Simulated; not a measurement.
# Electron bands of CrAgO₂ by spin

CrAgO₂ (space group R3̄m, No. 166), with a = 3.001 Å and c = 18.351 Å. Computed with r²SCAN+U (a plane-wave cutoff of 500 eV and 12 × 12 × 12 k-points). The cell of 4 atoms carries a moment of 3.00 μB. Zero is the Fermi level, the same for both spins.

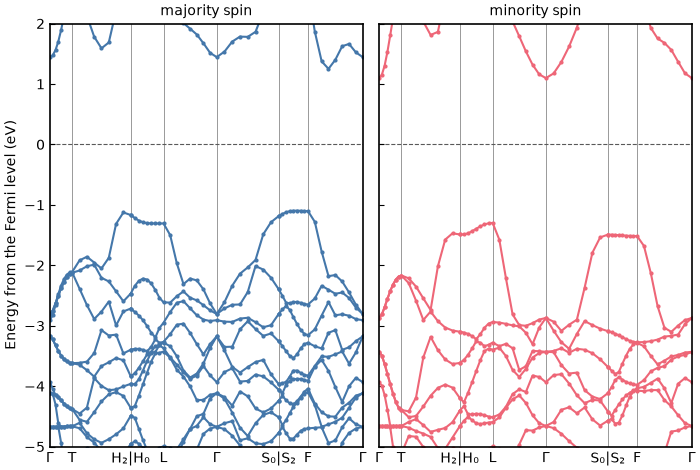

The majority spin has a gap of 2.35 eV at the Fermi level on these lines, from −1.10 to 1.25 eV. The minority spin has a gap of 2.40 eV at the Fermi level on these lines, from −1.30 to 1.10 eV. The bands are those of this one magnetic state; whether another order of the moments lies lower isn't tested here. Spin–orbit coupling isn't included.

Measured cost of the runs behind these results (r2SCAN+U, spin-polarised, CrAgO2, 4 atoms, k-mesh 12×12×12, cutoff 500 eV), all on 2 threads of AMD EPYC 9R45 (Zen 5), shared host:

| run | dense mesh | wall time |
| --- | --- | --- |
| SCF | – | 32 s |
| SCF, dense-mesh levels and bands, from a saved state | 18×18×18 | 51 s |
